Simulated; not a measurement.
# Collinear magnetic orders of GdSi2Ni2

Aim: find out whether GdSi2Ni2 carries moments, and which collinear order costs least.

Method: PBEsol with U = 7.8 eV on Gd f; plane-wave spin-polarised DFT, collinear, default PAW files, self-consistent single point.

### 1. Starting point

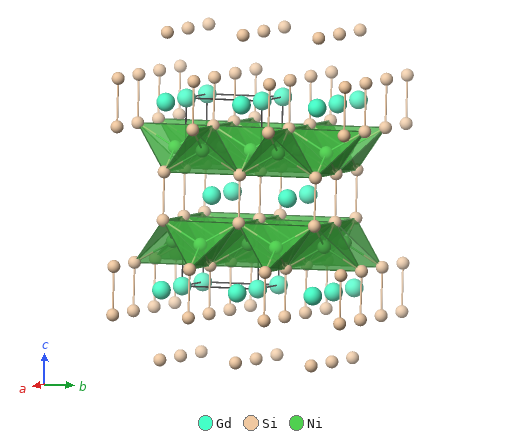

The cell as given, slightly off an axis (gadolinium teal, silicon light orange, nickel green). 2×2×1 cells are drawn. This picture shows the conventional cell, with its axes. Some periodic images of atoms are drawn too.

Coordinates:

```cif
data_structure
_symmetry_space_group_name_H-M 'P 1'
_symmetry_Int_Tables_number 1
_cell_length_a 5.5304
_cell_length_b 5.5304
_cell_length_c 5.5304
_cell_angle_alpha 137.942
_cell_angle_beta 137.942
_cell_angle_gamma 60.992
_cell_volume 75.07
loop_
_atom_site_label
_atom_site_type_symbol
_atom_site_fract_x
_atom_site_fract_y
_atom_site_fract_z
_atom_site_occupancy
Gd1 Gd 0.00000 0.00000 0.00000 1
Si2 Si 0.62876 0.62876 0.00000 1
Si3 Si 0.37124 0.37124 0.00000 1
Ni4 Ni 0.25000 0.75000 0.50000 1
Ni5 Ni 0.75000 0.25000 0.50000 1
```

### 2. Run 1 (ferro +++)

A self-consistent run from these starting moments shows which magnetic state they lead to.

All moments start parallel, the simplest order.

File input.yaml:

```yaml
crystal:
  lattice:
    - [-1.98451764, 1.98451764, 4.7653204]
    - [1.98451764, -1.98451764, 4.7653204]
    - [1.98451764, 1.98451764, -4.7653204]
  atoms:
    - { symbol: Gd, position: [0.0, 0.0, 0.0], spin: 7.0 }
    - { symbol: Si, position: [0.62875996, 0.62875996, 0.0] }
    - { symbol: Si, position: [0.37124004, 0.37124004, 0.0] }
    - { symbol: Ni, position: [0.25, 0.75, 0.5], spin: 1.0 }
    - { symbol: Ni, position: [0.75, 0.25, 0.5], spin: 1.0 }
magnetization:
  spin_polarized: true
kpoints:
  mp_grid: { grid: [12, 12, 12] }
hamiltonian:
  xc: pbesol
  hubbard:
    sites: [{ species: Gd, l: f, u_eff: 7.8 }]
    projectors: ortho-atomic
scf:
  occupations: { method: fermi_dirac, width: 0.1 }
checkpoint:
  write: ground.run
  compress: false
  write_wavefunctions: false
  write_every: 100000
```

Command:

```
dft run input.yaml --threads 4 --pin off --max-ram 8192MiB --backend cpu --events-out ev --progress --plain --runs-dir out
```

Numbers of over 12 decimals in the logs are rounded to 6 here.

The program printed:

```text
Engine: dft, aarch64-unknown-linux-gnu
Pseudopotentials: kind: paw
Pseudopotential: Gd, paw, valence charge 18, recommended cutoff 420 eV (normal), Gd.paw
Pseudopotential: Si, paw, valence charge 4, recommended cutoff 420 eV (normal), Si.paw
Pseudopotential: Ni, paw, valence charge 18, recommended cutoff 420 eV (normal), Ni.paw
Functional definition: PBEsol
  exchange = pbesol_x
  correlation = pbesol_c
Crystal: 5 atoms, lattice volume = 75.069 Å³
Basis set: ecut = 420 eV, 1459 PW (Γ)
Bands: 44, of which v1, the nominal top of the filled ones, is band 31 counted from 1 (30 counted from 0)
Symmetry: 16 space group operations
Space group: I4/mmm (ITA 139), of the structure as read, at distance tolerance 4.2e-5 Å
Magnetic group: BNS 139.531 (UNI 1191), of the structure as read, at distance tolerance 4.2e-5 Å
k-points: 163 of 1728
Non-local potential: Gd, projectors of the file, l = 0: 3, l = 1: 2, l = 2: 2, l = 3: 3
Non-local potential: Si, projectors of the file, l = 0: 2, l = 1: 2, l = 2: 2
Non-local potential: Ni, projectors of the file, l = 0: 3, l = 1: 2, l = 2: 3, l = 3: 1
PAW form: soft (Blöchl's): semilocal exchange-correlation on the pseudo side does not see the compensation charge
PAW frozen core: Gd, regenerated for the run's functional, and the local potential with it (the file was generated under x = pbe(κ = 0.804, μ = 0.219515), c = pbe(β = 0.066725))
PAW frozen core: Si, regenerated for the run's functional, and the local potential with it (the file was generated under x = pbe(κ = 0.804, μ = 0.219515), c = pbe(β = 0.066725))
PAW frozen core: Ni, regenerated for the run's functional, and the local potential with it (the file was generated under x = pbe(κ = 0.804, μ = 0.219515), c = pbe(β = 0.066725))
PAW one-centre angular grid: Gd, 590 points (default); XC on 64 Gauss nodes
PAW one-centre angular grid: Si, 110 points (default); XC on 64 Gauss nodes
PAW one-centre angular grid: Ni, 590 points (default); XC on 64 Gauss nodes
Initial density: superposition of atomic densities (chi_scale 0.1, normalization cell, long waves kept (reshape's long-wave potential 0.00 eV rms))
Starting moments: Σ|m| = 2 μB on 2 of 5 sites
Initial wavefunctions: pseudopotential atomic-orbital guess
Functional: x = pbesol(κ = 0.804, μ = 0.123457), c = pbesol(β = 0.046)
SCF iter   1: F=—  HF=-22085.179453 eV  |F-HF|=—  |Δ(HF+E_count)|=         —  Δρ=8.67e-2 (↑8.67e-2 ↓5.66e-2)  dr2=8.79e0  dr2_m=7.81e-1  M=8.253 μB ∫|m|=8.398 μB  β_m=0.30  ethr=3.10e-3  ⟨swp⟩=5.8  Hψ=54693  notcnv=0  defer=77
preconditioner: auto → Kerker (q_TF=auto, 2.643 Å⁻¹)  [metal: Δε(μ)=0.006 eV  Ē_g=10.723 eV  σ=0.100 eV  W_gap=0.02  n_scr=32 (ndim 8)  ℏωp=28.4 eV  f_vac=0.000  D(μ)=3.09/eV (n_scr^D=32)]
spin=Collinear: Kerker preconditioning applied to the charge; magnetization (m = ρ↑ − ρ↓) channel mixes plain (no charge-response kernel on spin).
SCF iter   2: F=—  HF=-22085.100990 eV  |F-HF|=—  |Δ(HF+E_count)|=   7.85e-2  Δρ=9.53e-2 (↑1.63e-2 ↓9.53e-2)  dr2=5.06e0  dr2_m=1.68e0  M=7.606 μB ∫|m|=7.708 μB  β_m=0.27  ethr=3.10e-3  ⟨swp⟩=2.2  Hψ=30084  notcnv=0
SCF iter   3: F=—  HF=-22084.832290 eV  |F-HF|=—  |Δ(HF+E_count)|=   2.69e-1  Δρ=4.22e-2 (↑3.29e-2 ↓4.22e-2)  dr2=3.52e-1  dr2_m=8.87e-1  M=7.745 μB ∫|m|=7.861 μB  β_m=0.06  ethr=3.10e-3  ⟨swp⟩=2.1  Hψ=24484  notcnv=0
SCF iter   4: F=—  HF=-22084.931665 eV  |F-HF|=—  |Δ(HF+E_count)|=   9.94e-2  Δρ=3.51e-2 (↑3.22e-2 ↓3.51e-2)  dr2=2.70e-1  dr2_m=6.96e-1  M=7.724 μB ∫|m|=7.839 μB  β_m=0.23  ethr=5.67e-4  ⟨swp⟩=1.9  Hψ=16441  notcnv=0
SCF iter   5: F=—  HF=-22085.206258 eV  |F-HF|=—  |Δ(HF+E_count)|=   2.75e-1  Δρ=1.72e-2 (↑1.72e-2 ↓1.59e-2)  dr2=7.33e-2  dr2_m=1.63e-1  M=7.516 μB ∫|m|=7.612 μB  β_m=0.71  ethr=4.36e-4  ⟨swp⟩=2.3  Hψ=24087  notcnv=0
SCF iter   6: F=—  HF=-22085.246681 eV  |F-HF|=—  |Δ(HF+E_count)|=   4.04e-2  Δρ=8.80e-3 (↑8.80e-3 ↓6.56e-3)  dr2=1.48e-1  dr2_m=2.30e-3  M=7.288 μB ∫|m|=7.375 μB  β_m=0.85  ethr=1.18e-4  ⟨swp⟩=2.8  Hψ=28510  notcnv=0
SCF iter   7: F=—  HF=-22085.245289 eV  |F-HF|=—  |Δ(HF+E_count)|=   1.39e-3  Δρ=2.90e-3 (↑2.22e-3 ↓2.90e-3)  dr2=1.38e-2  dr2_m=6.25e-4  M=7.232 μB ∫|m|=7.308 μB  β_m=0.78  ethr=1.18e-4  ⟨swp⟩=2.5  Hψ=20617  notcnv=0
SCF iter   8: F=—  HF=-22085.242804 eV  |F-HF|=—  |Δ(HF+E_count)|=   2.48e-3  Δρ=4.18e-3 (↑4.18e-3 ↓2.93e-3)  dr2=2.94e-2  dr2_m=3.22e-4  M=7.223 μB ∫|m|=7.292 μB  β_m=0.89  ethr=2.22e-5  ⟨swp⟩=2.0  Hψ=26481  notcnv=0
SCF iter   9: F=—  HF=-22085.241183 eV  |F-HF|=—  |Δ(HF+E_count)|=   1.62e-3  Δρ=1.70e-3 (↑1.70e-3 ↓1.45e-3)  dr2=5.69e-3  dr2_m=1.66e-5  M=7.238 μB ∫|m|=7.308 μB  β_m=0.94  ethr=2.22e-5  ⟨swp⟩=1.0  Hψ=14577  notcnv=0
SCF iter  10: F=—  HF=-22085.240795 eV  |F-HF|=—  |Δ(HF+E_count)|=   3.88e-4  Δρ=3.43e-4 (↑1.41e-4 ↓3.43e-4)  dr2=1.25e-4  dr2_m=7.69e-6  M=7.245 μB ∫|m|=7.316 μB  β_m=0.97  ethr=9.17e-6  ⟨swp⟩=1.1  Hψ=14378  notcnv=0
SCF iter  11: F=—  HF=-22085.240799 eV  |F-HF|=—  |Δ(HF+E_count)|=   4.73e-6  Δρ=4.75e-5 (↑4.75e-5 ↓4.27e-5)  dr2=4.66e-7  dr2_m=1.20e-6  M=7.243 μB ∫|m|=7.314 μB  β_m=0.93  ethr=2.01e-7  ⟨swp⟩=2.0  Hψ=16249  notcnv=0
Initial density: handed on by an earlier stage of this run
Starting moments: Σ|m| = 2 μB on 2 of 5 sites; this step starts from the density that it was given
iter 1 solved again at ethr=8.58e-10 eV; its pass at ethr=1.61e-6 eV (dr2=5.32e-7 eV) is discarded
SCF iter   1: F=—  HF=-22085.240802 eV  |F-HF|=—  |Δ(HF+E_count)|=         —  Δρ=5.09e-5 (↑5.09e-5 ↓3.56e-5)  dr2=1.11e-6  dr2_m=1.02e-6  M=7.243 μB ∫|m|=7.314 μB  ethr=8.58e-10  ⟨swp⟩=3.0  Hψ=120637  notcnv=0
iteration 1: the SCF starts in the orbital order of the open f shells that the search before it chose, by its bands or by converging an SCF in each of two, with that order's moments; no other order was found more than 0.2 meV higher (one found slightly lower counts as degenerate)
preconditioner: auto → Kerker (q_TF=auto, 2.643 Å⁻¹)  [metal: Δε(μ)=0.003 eV  Ē_g=10.869 eV  σ=0.100 eV  W_gap=0.01  n_scr=32 (ndim 8)  ℏωp=28.4 eV  f_vac=0.000  D(μ)=3.16/eV (n_scr^D=32)]
spin=Collinear: Kerker preconditioning applied to the charge; magnetization (m = ρ↑ − ρ↓) channel mixes plain (no charge-response kernel on spin).
SCF iter   2: F=—  HF=-22085.240808 eV  |F-HF|=—  |Δ(HF+E_count)|=         —  Δρ=1.71e-4 (↑1.23e-4 ↓1.71e-4)  dr2=6.05e-5  dr2_m=5.24e-7  M=7.242 μB ∫|m|=7.313 μB  β_m=0.30  ethr=8.58e-10  ⟨swp⟩=3.1  Hψ=29428  notcnv=0
Mixer restart at iter 2: flushing history
SCF iter   3: F=—  HF=-22085.240804 eV  |F-HF|=—  |Δ(HF+E_count)|=   3.96e-6  Δρ=1.08e-4 (↑1.08e-4 ↓7.50e-5)  dr2=1.38e-5  dr2_m=2.04e-7  M=7.242 μB ∫|m|=7.313 μB  β_m=0.25  ethr=8.58e-10  ⟨swp⟩=3.0  Hψ=28355  notcnv=0
SCF iter   4: F=—  HF=-22085.240802 eV  |F-HF|=—  |Δ(HF+E_count)|=   1.83e-6  Δρ=2.43e-5 (↑2.08e-5 ↓2.43e-5)  dr2=1.92e-6  dr2_m=2.29e-7  M=7.242 μB ∫|m|=7.313 μB  β_m=0.42  ethr=8.58e-10  ⟨swp⟩=2.1  Hψ=24786  notcnv=0
SCF iter   5: F=—  HF=-22085.240802 eV  |F-HF|=—  |Δ(HF+E_count)|=   3.70e-7  Δρ=1.66e-5 (↑1.66e-5 ↓7.71e-6)  dr2=2.34e-7  dr2_m=8.32e-8  M=7.242 μB ∫|m|=7.313 μB  β_m=0.56  ethr=8.58e-10  ⟨swp⟩=2.0  Hψ=21586  notcnv=0
SCF iter   6: F=—  HF=-22085.240802 eV  |F-HF|=—  |Δ(HF+E_count)|=   1.58e-8  Δρ=1.17e-5 (↑1.17e-5 ↓4.63e-6)  dr2=1.67e-7  dr2_m=9.24e-9  M=7.242 μB ∫|m|=7.313 μB  β_m=0.72  ethr=3.77e-10  ⟨swp⟩=2.3  Hψ=21913  notcnv=0
SCF iter   7: F=-22085.240802 eV  HF=-22085.240802 eV  |F-HF|=1.24e-8  |Δ(HF+E_count)|=   1.24e-8  Δρ=4.57e-6 (↑1.62e-6 ↓4.57e-6)  dr2=1.72e-8  dr2_m=1.59e-9  M=7.242 μB ∫|m|=7.313 μB  ethr=1.61e-10  ⟨swp⟩=1.4  Hψ=31430  notcnv=0
SCF 1 converged in 7 iterations: F = -22085.240802 eV  dr2 = 1.72e-8
  greatest PAW one-centre occupation: 1.001 electrons in one spin orbital (limit 2), on the Ni atom at site 4 (counted from 0), in its partial waves of l = 1
SCF converged after 18 iterations (11 of them in the search for the orbital order of the open f shells)
Magnetization: 7.2417 μB (34.6209 up, 27.3791 down)
Absolute magnetization: 7.3130 μB (∫|ρ↑−ρ↓|, with the PAW one-centre terms)
Spin contamination: 0.0849 ħ² per cell (⟨S²⟩ above its minimum at these occupations)
Per-site moments (μB) at R_I (Å): [(7.076559, 1.263527), (-0.00890483, 0.947267), (-0.00890483, 0.947267), (0.027986, 0.947267), (0.027986, 0.947267)]
Free energy (F): -22085.240802 eV
Harris-Foulkes:  -22085.240802 eV  (|F-HF|=1.24e-8)
Internal energy: -22085.136514 eV  (E = F + TS)
E sigma→0 (E₀):  -22085.188658 eV
Entropy (-TS):   -0.104288 eV (-20.858 meV/atom)
Fermi energy:    14.450437 eV
--- Per-component energies (eV) ---
  E_band       = -651.113596
  E_kinetic    = 1062.999485
  E_local      = -11041.643927  (includes V_loc(G=0)·N_el)
  E_nonlocal   = 1610.051483
  E_hartree    = 4737.896455
  E_xc         = -516.569390
  E_vxc        = -573.355278  (∫ρ·V_xc dr)
  E_hubbard    = 0.109985  (on-site DFT+U / exact-exchange correction)
  E_vhub       = -27.136408  (the Hubbard potential's part of the band-sum identity)
  E_paw        = -10533.597254  (= ΣΔE_a)
  E_vpaw       = -1157.805616  (= ΣTr[D̂ρ^β])
  E_aug_tail   = 0.000996  (compensation charges beyond the density's cutoff)
  E_ewald      = -7405.503217
  E_core_change = 1.118870  (= ΣΔE_core)
  E_smearing   = -0.104288  (= −TS)
  E_closure    = 0.000000  (closes the sum)
  Σ components = -22085.240802   (vs F -22085.240802, Δ=0.00e0)
Occupation matrices written to <dir>
```

The job ended after 60 s (4 threads of Arm Neoverse V1, shared host; peak memory 1.1 GiB).

Site moment by atom:

```
atom  site moment (μB)
 Gd1              7.08
 Si2             -0.01
 Si3             -0.01
 Ni4              0.03
 Ni5              0.03
```

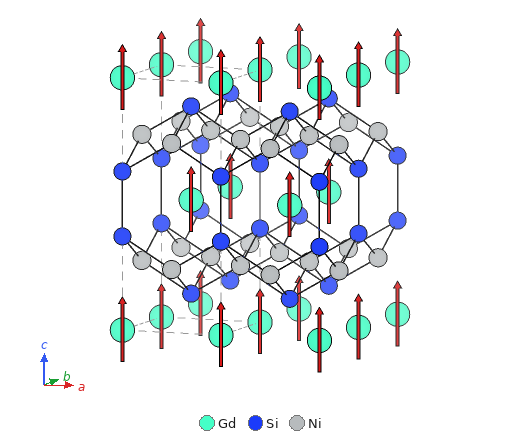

Site moment as arrows, the longest 7.08 μB. Up and down stand for the sign. Arrows give size and sign along the axis of quantisation, drawn up and down the page. 2×2×1 conventional cells are drawn. Some periodic images of atoms are drawn too.

The run ends ferromagnetic, with moments up to 7.08 μB; some typed moments fell under 0.15 μB.

### 3. Start 2: ferri ++−

Now an order with opposed moments, at the same cutoff and smearing.

Edit input.yaml of step 2 so:

```diff
@@ -10,3 +10,3 @@
     - { symbol: Ni, position: [0.25, 0.75, 0.5], spin: 1.0 }
-    - { symbol: Ni, position: [0.75, 0.25, 0.5], spin: 1.0 }
+    - { symbol: Ni, position: [0.75, 0.25, 0.5], spin: -1.0 }
 magnetization:
@@ -27 +27,6 @@
   write_every: 100000
+output:
+  write_density: true
+  write_potential: true
+  elf: true
+  volumetric_format: npy
```

The program printed:

```text
[...]
Crystal: 5 atoms, lattice volume = 75.069 Å³
Basis set: ecut = 420 eV, 1459 PW (Γ)
Bands: 44, of which v1, the nominal top of the filled ones, is band 31 counted from 1 (30 counted from 0)
Symmetry: 8 space group operations
[...]
k-points: 163 of 1728 (time reversal used)
[...]
Starting moments: Σ|m| = 2 μB on 2 of 5 sites
[...]
SCF iter   1: F=—  HF=-22085.065803 eV  |F-HF|=—  |Δ(HF+E_count)|=         —  Δρ=8.06e-2 (↑7.27e-2 ↓8.06e-2)  dr2=7.92e0  dr2_m=1.40e0  M=7.114 μB ∫|m|=8.017 μB  β_m=0.30  ethr=3.10e-3  ⟨swp⟩=5.8  Hψ=54935  notcnv=0  defer=77
[...]
SCF iter  10: F=-22085.240802 eV  HF=-22085.240802 eV  |F-HF|=7.91e-9  |Δ(HF+E_count)|=   1.91e-8  Δρ=2.08e-6 (↑2.08e-6 ↓1.84e-6)  dr2=1.01e-8  dr2_m=6.12e-11  M=7.242 μB ∫|m|=7.313 μB  ethr=1.61e-10  ⟨swp⟩=2.2  Hψ=40147  notcnv=0
SCF 1 converged in 10 iterations: F = -22085.240802 eV  dr2 = 1.01e-8
[...]
SCF converged after 19 iterations (9 of them in the search for the orbital order of the open f shells)
Magnetization: 7.2417 μB (34.6208 up, 27.3792 down)
Absolute magnetization: 7.3130 μB (∫|ρ↑−ρ↓|, with the PAW one-centre terms)
[...]
Per-site moments (μB) at R_I (Å): [(7.076557, 1.263527), (-0.00890544, 0.947267), (-0.00890544, 0.947267), (0.027963, 0.947267), (0.027965, 0.947267)]
Free energy (F): -22085.240802 eV
[...]
Internal energy: -22085.136513 eV  (E = F + TS)
E sigma→0 (E₀):  -22085.188657 eV
Entropy (-TS):   -0.104289 eV (-20.858 meV/atom)
Fermi energy:    14.450454 eV
[...]
--- Band table (eV; the first three rows and the last of 326) ---
  k-point 0 ↑: bands = [... 27 lower, 12.1015, 12.6746, 12.8932, 12.9740, 13.0409, 13.0409, 13.5713, 13.6148, ... 9 higher]
  k-point 1 ↑: bands = [... 27 lower, 12.4403, 12.6099, 12.8954, 12.9052, 12.9177, 13.0259, 13.5864, 13.7431, ... 9 higher]
  k-point 2 ↑: bands = [... 27 lower, 12.5529, 12.7304, 12.7760, 12.7826, 12.8398, 13.0313, 13.5324, 13.8842, ... 9 higher]
  k-point 162 ↓: bands = [... 27 lower, 14.9996, 17.7304, 17.7304, 17.8725, 18.0377, 18.1225, 18.5596, 18.6223, ... 9 higher]
Occupation matrices written to <dir>
```

It took 1.7 min on 4 threads; peak memory 1.3 GiB; 6.5 min of CPU time.

Site moment by atom:

```csv
atom,site moment (μB)
Gd1,7.08
Si2,-0.01
Si3,-0.01
Ni4,0.03
Ni5,0.03
```

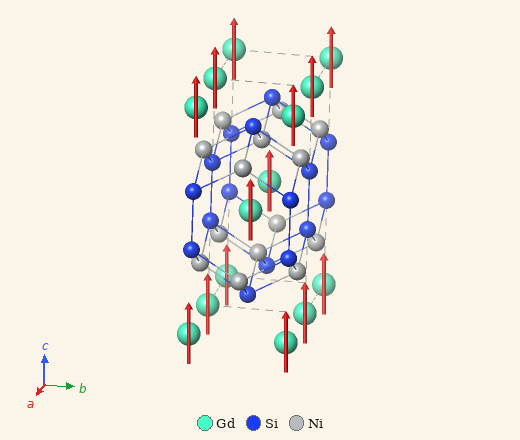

Site moment as arrows, the longest 7.08 μB. Up and down stand for the sign. Arrows give size and sign along the axis of quantisation, drawn up and down the page. 2×1×1 conventional cells are drawn. Some periodic images of atoms are drawn too.

The run ends ferromagnetic, with moments up to 7.08 μB; some typed moments fell under 0.15 μB.

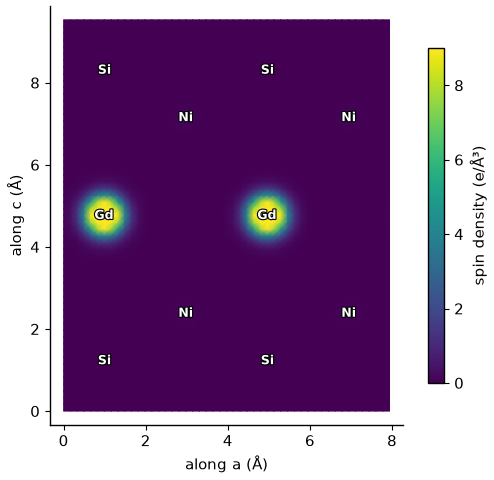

Spin density in the ac plane of the conventional cell at fractional y = 0.000, with atoms of Gd and Si and Ni within 0.2 Å of it. The map starts off the cell's origin, so that atoms lie inside it.

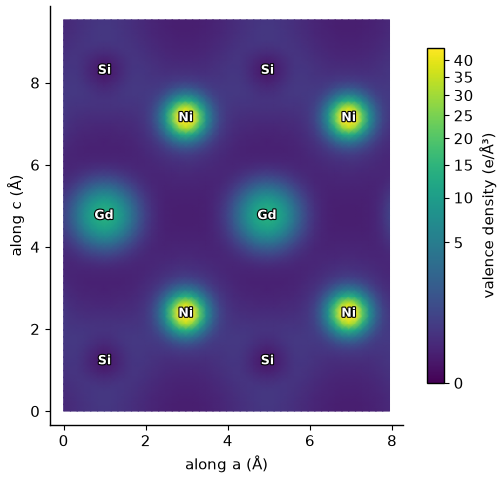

Valence density in the ac plane of the conventional cell at fractional y = 0.000, with atoms of Gd and Si and Ni within 0.2 Å of it. It is the smooth field of the valence electrons, not physical close to the nuclei. The map starts off the cell's origin, so that atoms lie inside it. The colour scale is stretched toward low values.

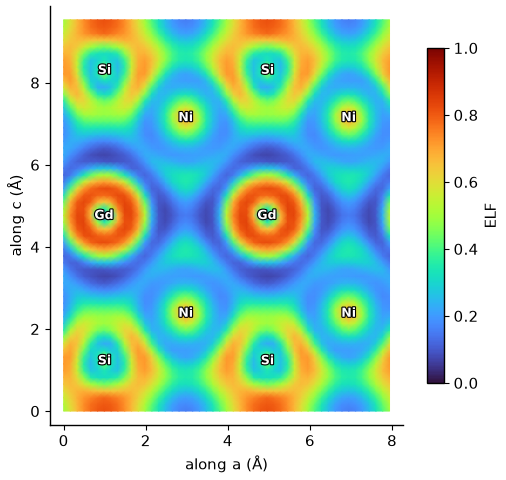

ELF in the ac plane of the conventional cell at fractional y = 0.000, with atoms of Gd and Si and Ni within 0.2 Å of it. It is the smooth field of the valence electrons, not physical close to the nuclei. The map starts off the cell's origin, so that atoms lie inside it.

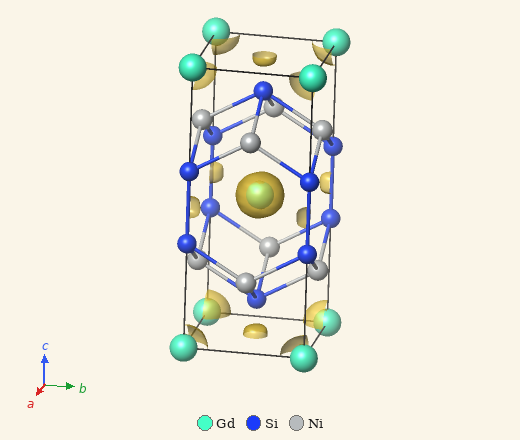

Surface of ELF = 0.76.

(Continued in part 2 of 2.)

[Logs and program files are shortened in this print: banners, set-up blocks, solver, clock and traceback lines can be left out without a mark of their own.]

[Logs are printed without paths, hosts, clocks, repeated set-up lines and the standing remarks that a program may print on its own settings, such as how far it seeks lower states.]

[Hosts, paths, dates, database ids (printed as entryN), source tags and the programs' standing remarks are cut or masked in the printed files.]

[Where a cell is said to come from a database of computed structures, the database is the Materials Project.]
